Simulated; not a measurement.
# Os (P6_3/mmc, 2 atoms in the cell): energy less the reference against volume, fitted and tested on a withheld row

System: Os (P6_3/mmc, 2 atoms in the cell), 2 Os in the cell. From the study “Phonons of Os (P6_3/mmc, 2 atoms in the cell) against volume”.

Method: DFT LDA, scalar-relativistic, plane waves, PAW; PAW set soft_1. Settings shared by all rows: cutoff 420 eV. Spin-orbit coupling is left out, which can matter for the heavy elements here. The PAW files were made for PBE; the program adapts parts of them to the functional of the run, but their partial waves stay those of PBE, an approximation that was not tested in this session. Only the zone centre was solved, so an instability at another wavevector cannot show here.

Each row is one cell with its response, relaxed at fixed volume as far as symmetry leaves anything free; energies are extrapolated to zero smearing, and E0 is that at rest; shape and atoms are relaxed in each cell where symmetry leaves them free; all runs use 18×18×12 k points and Methfessel-Paxton smearing of 0.2 eV.

The table, with one value held back:

```tsv
volume (Å³/atom)	energy less the reference (meV/atom)
12.328	234.4
12.602	143.9
12.876	77.7
13.15	33.2
13.424	8.0
13.561	2.0
13.698	0.0
13.972	7.4
14.246	28.5
14.52	?
```

Fit the rows given and predict the energy less the reference at volume = 14.52 Å³/atom.

**Law.** Energy against volume follows the Birch–Murnaghan form, which is a polynomial in the Eulerian strain: third order, a cubic in t = (V/13.561)^(−2/3) − 1. In symbols, E = c0 + c1 t + c2 t² + c3 t³, with energy less the reference in meV/atom.

**Fit.** Least squares on 9 rows gives c0 = 1.9773, c1 = 586.65, c2 = 44039.5 and c3 = 15368.6.

```tsv
volume (Å³/atom)	t	computed	fit	computed − fit
12.328	0.065613	234.4	234.40	0.00
12.602	0.05011	143.9	143.89	0.01
12.876	0.035159	77.7	77.71	-0.01
13.15	0.020729	33.2	33.20	0.00
13.424	0.0067922	8.0	8.00	0.00
13.561	0	2.0	1.98	0.02
13.698	-0.0066788	0.0	0.02	-0.02
13.972	-0.019708	7.4	7.40	0.00
14.246	-0.032318	28.5	28.50	0.00
```

The slope vanishes at t = -0.006684, so the minimum lies at V = 13.561 × (1 + t)^(−3/2) = 13.7 Å³/atom. There B = V d²E/dV² = (4/9)(1 + t)² (d²E/dt²) / V = 449 GPa.

**Prediction.** At volume = 14.52 Å³/atom, t = -0.044531, so the law predicts 61.83 meV/atom. The computed value is 61.8 meV/atom, within one unit of its last digit of the prediction. The row lies beyond the fitted rows, so this is an extrapolation. The miss is of the size of the rounding of the printed values.

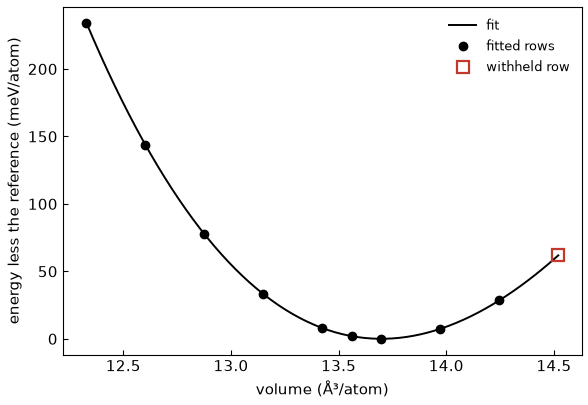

The rows, the fitted law and the withheld row.

Measured cost of this study's runs, whether or not they are used above (LDA, Os, 2 atoms, cutoff 420 eV), all on 4 threads of Arm Neoverse V1, shared host:

| run | k-mesh | runs | wall time |
| --- | --- | --- | --- |
| cell relaxation | 9×9×6 | 1 | 2.5 s |
| cell relaxation | 18×18×10 | 1 | 7.5 s |
| cell relaxation | 18×18×12 | 10 | 6.4 to 8.5 s each |
| DFPT phonons | 18×18×12 | 10 | 21 to 25 s each |

[Logs are printed without paths, hosts, clocks, repeated set-up lines and the standing remarks that a program may print on its own settings, such as how far it seeks lower states.]

[Hosts, paths, dates, database ids (printed as entryN), source tags and the programs' standing remarks are cut or masked in the printed files.]
